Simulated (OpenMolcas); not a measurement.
## Cr⁴⁺: multiconfigurational calculation

System: Cr⁴⁺, among 4 point charges of −1.5 e at 1.83 Å, square (D4h), whose field is part of the energies.
Method: state-averaged SS-CASPT2, IPEA shift 0.25, imaginary shift 0.1 hartree, closed shells 3s 3p correlated, active space 2 electrons in the shell 3d, basis ANO-RCC-VDZP, DKH2 scalar Hamiltonian, spin-orbit coupling by RASSI with atomic mean-field integrals (OpenMolcas).

### The input
```
&GATEWAY
Coord
1

Cr 0.0 0.0 0.0
Basis=ANO-RCC-VDZP
Group=XYZ
NoMove
AngMom=0.0 0.0 0.0
AMFI
XField
2 Angstrom 0
1.830000 0.000000 0.000000 -1.500000
0.000000 1.830000 0.000000 -1.500000
&SEWARD
&RASSCF
FileOrb=start.orb
Symmetry=1
Spin=3
nActEl=2 0 0
Inactive=3 6
Ras2=5 0
CIRoot=10 10 1
SDav=10
CIMx=300
Iter=120 100
PrWF=0.3
OrbListing=Nothing
MaxOrb=0
>>> COPY $Project.JobIph JOB001
&RASSCF
FileOrb=start.orb
Symmetry=1
Spin=1
nActEl=2 0 0
Inactive=3 6
Ras2=5 0
CIRoot=15 15 1
SDav=15
CIMx=300
Iter=120 100
PrWF=0.3
OrbListing=Nothing
MaxOrb=0
>>> COPY $Project.JobIph JOB002
&RASSI
NrOfJobIphs=2 10 15
1 2 3 4 5 6 7 8 9 10
1 2 3 4 5 6 7 8 9 10 11 12 13 14 15
IphNames
JOB001
JOB002
EJob
SpinOrbit
DIPRint=1.0
SOCoupling=1000.0
Subsets=2
Property=9
'ANGMOM' 1 'ANGMOM' 2 'ANGMOM' 3 'MLTPL  1' 1 'MLTPL  1' 2 'MLTPL  1' 3
'AMFI' 1 'AMFI' 2 'AMFI' 3
SOProperty=3
'ANGMOM' 1 'ANGMOM' 2 'ANGMOM' 3
>>> COPY JOB001 $Project.JobIph
&CASPT2
Multistate=10 1 2 3 4 5 6 7 8 9 10
NoMult
Frozen=2 3
IPEA=0.25
Imaginary=0.1
MaxIter=60
WThr=0.0 0.3 0.05
PrWF=0.5
NoMix
>>> COPY JOB002 $Project.JobIph
&CASPT2
Multistate=15 1 2 3 4 5 6 7 8 9 10 11 12 13 14 15
NoMult
Frozen=2 3
IPEA=0.25
Imaginary=0.1
MaxIter=60
WThr=0.0 0.3 0.05
PrWF=0.5
NoMix
```

The file start.orb holds starting orbitals from an earlier step. A driver script formed the levels outside the program, from RASSI's spin-orbit matrix and the CASPT2 energies (for multi-state variants, the effective Hamiltonian), averaged over the components of each term or state. The log and the time are those of the CASPT2 step.

Run as:
```bash
OMP_NUM_THREADS=1 MOLCAS_MEM=1689 MOLCAS_PROJECT=a pymolcas a.inp > a.log  # once for each step of the input, in one work folder
```

### Output (extracts)
```
--- CASPT2 ---
Orbital specifications:
      -----------------------

      Symmetry species                           1   2
                                                ag  au
      Frozen orbitals                            2   3
      Inactive orbitals                          1   3
      Active orbitals                            5   0
      Secondary orbitals                         7  13
      Deleted orbitals                           0   0
      Number of basis functions                 15  19
Type of calculation                        SS-CASPT2
      Fock operator                              state-specific
      IPEA shift                                 0.25
      Real shift                                 0.00
      Imaginary shift                            0.10
      The input orbitals will be transformed to quasi-canonical
Reference energy:       -1052.9627069982
      E2 (Non-variational):      -0.2286520776
      Shift correction:          -0.0000625616
      E2 (Variational):          -0.2287146392
      Total energy:           -1053.1914216374
      Residual norm:              0.0000000884
      Reference weight:           0.96485
      Contributions to the CASPT2 correlation energy
      Active & Virtual Only:         -0.0034803421
      One Inactive Excited:          -0.0772492702
      Two Inactive Excited:          -0.1479224653
Reference energy:       -1052.9579201397
      E2 (Non-variational):      -0.2300362534
      Shift correction:          -0.0000643956
      E2 (Variational):          -0.2301006490
      Total energy:           -1053.1880207887
      Residual norm:              0.0000002684
      Reference weight:           0.96437
      Contributions to the CASPT2 correlation energy
      Active & Virtual Only:         -0.0037307135
      One Inactive Excited:          -0.0778015396
      Two Inactive Excited:          -0.1485040002
::    CASPT2 Root  1     Total energy:  -1053.19142164
::    CASPT2 Root  2     Total energy:  -1053.18802079
::    CASPT2 Root  3     Total energy:  -1053.18802078
::    CASPT2 Root  4     Total energy:  -1053.17445546
::    CASPT2 Root  5     Total energy:  -1053.16359448
::    CASPT2 Root  6     Total energy:  -1053.16359448
::    CASPT2 Root  7     Total energy:  -1053.15814513
::    CASPT2 Root  8     Total energy:  -1053.10999748
::    CASPT2 Root  9     Total energy:  -1053.10999749
::    CASPT2 Root 10     Total energy:  -1053.05390561
--- CASPT2 ---
Orbital specifications:
      -----------------------

      Symmetry species                           1   2
                                                ag  au
      Frozen orbitals                            2   3
      Inactive orbitals                          1   3
      Active orbitals                            5   0
      Secondary orbitals                         7  13
      Deleted orbitals                           0   0
      Number of basis functions                 15  19
Type of calculation                        SS-CASPT2
      Fock operator                              state-specific
      IPEA shift                                 0.25
      Real shift                                 0.00
      Imaginary shift                            0.10
      The input orbitals will be transformed to quasi-canonical
Reference energy:       -1052.8876396811
      E2 (Non-variational):      -0.2410761792
      Shift correction:          -0.0000725846
      E2 (Variational):          -0.2411487638
      Total energy:           -1053.1287884448
      Residual norm:              0.0000001556
      Reference weight:           0.96166
      Contributions to the CASPT2 correlation energy
      Active & Virtual Only:         -0.0078295578
      One Inactive Excited:          -0.0778044126
      Two Inactive Excited:          -0.1554422087
Reference energy:       -1052.8848153461
      E2 (Non-variational):      -0.2344764029
      Shift correction:          -0.0000642787
      E2 (Variational):          -0.2345406816
      Total energy:           -1053.1193560277
      Residual norm:              0.0000000731
      Reference weight:           0.96405
      Contributions to the CASPT2 correlation energy
      Active & Virtual Only:         -0.0065638154
      One Inactive Excited:          -0.0766684304
      Two Inactive Excited:          -0.1512441572
::    CASPT2 Root  1     Total energy:  -1053.12878844
::    CASPT2 Root  2     Total energy:  -1053.11935603
::    CASPT2 Root  3     Total energy:  -1053.12406933
::    CASPT2 Root  4     Total energy:  -1053.12249634
::    CASPT2 Root  5     Total energy:  -1053.12249633
::    CASPT2 Root  6     Total energy:  -1053.09299375
::    CASPT2 Root  7     Total energy:  -1053.08727709
::    CASPT2 Root  8     Total energy:  -1053.08727710
::    CASPT2 Root  9     Total energy:  -1053.08365058
::    CASPT2 Root 10     Total energy:  -1053.06842201
::    CASPT2 Root 11     Total energy:  -1053.05542429
::    CASPT2 Root 12     Total energy:  -1053.05542429
::    CASPT2 Root 13     Total energy:  -1053.01404625
::    CASPT2 Root 14     Total energy:  -1053.01274910
::    CASPT2 Root 15     Total energy:  -1052.91719529
```

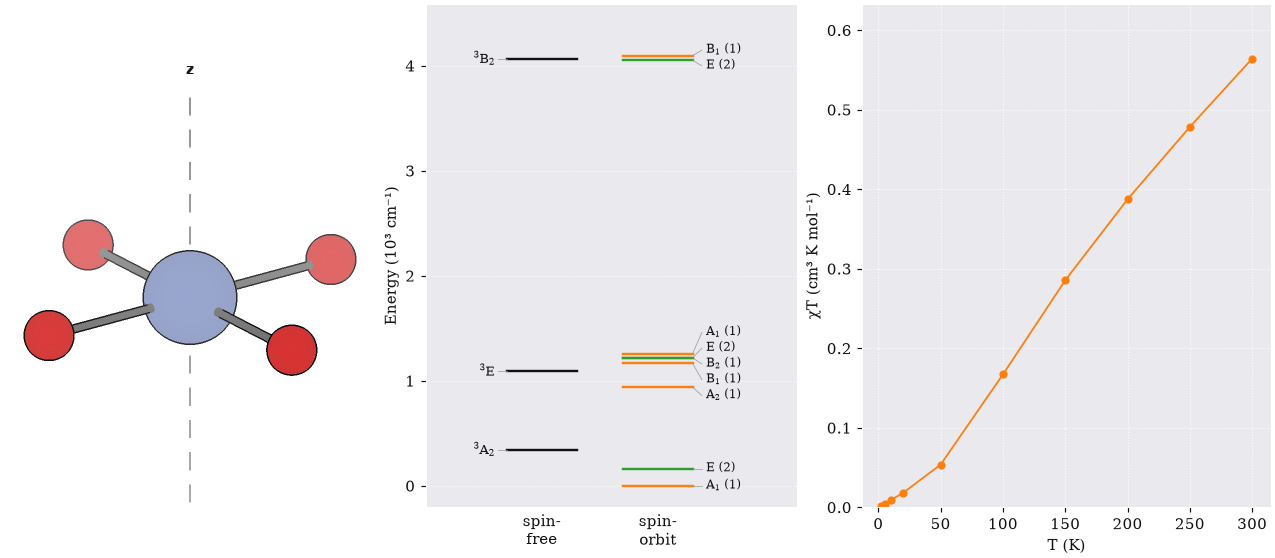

Cr⁴⁺ (3d²) among 4 point charges of −1.5 e at 1.83 Å, arranged as: square (D4h), with its levels and susceptibility. Labels give the representation in O, Td, D4 or D3 as the site allows (double group for half-integer spin) where it could be assigned and, in brackets, the degeneracy; spin-free states, where drawn, share the zero of the spin-orbit levels. Powder susceptibility by Van Vleck's formula. The ground level is A₁, non-degenerate, 100 % from states of spin multiplicity 3. The next level lies at 164 cm⁻¹ (E). The lowest spin-free state is ³A₂, from the free-ion F term; of the same spin there follow at 746 cm⁻¹ (³E) and 3,720 cm⁻¹ (³B₂) above it. χT is close to 0 cm³ K mol⁻¹ at 2 K and 0.564 at 300 K, an effective moment of 2.12 μB.

### Summary

| quantity | value |
| --- | --- |
| outcome | converged |
| energy of the lowest spin-free term | −1053.19142 hartree |
| energy of the lowest spin-orbit level | −1053.19299 hartree |
| CASPT2 correlation energy | −0.2287 hartree |
| largest spread among components of a term | 0.0 cm⁻¹ |
| lowest reference weight | 0.956 |
| hardware | 1 thread of Arm Neoverse V2, 24 GiB of memory available, shared host |
| wall time | 1.3 s |

### Notes

To bear in mind: point charges lack covalency, field too small at true ligand charges.
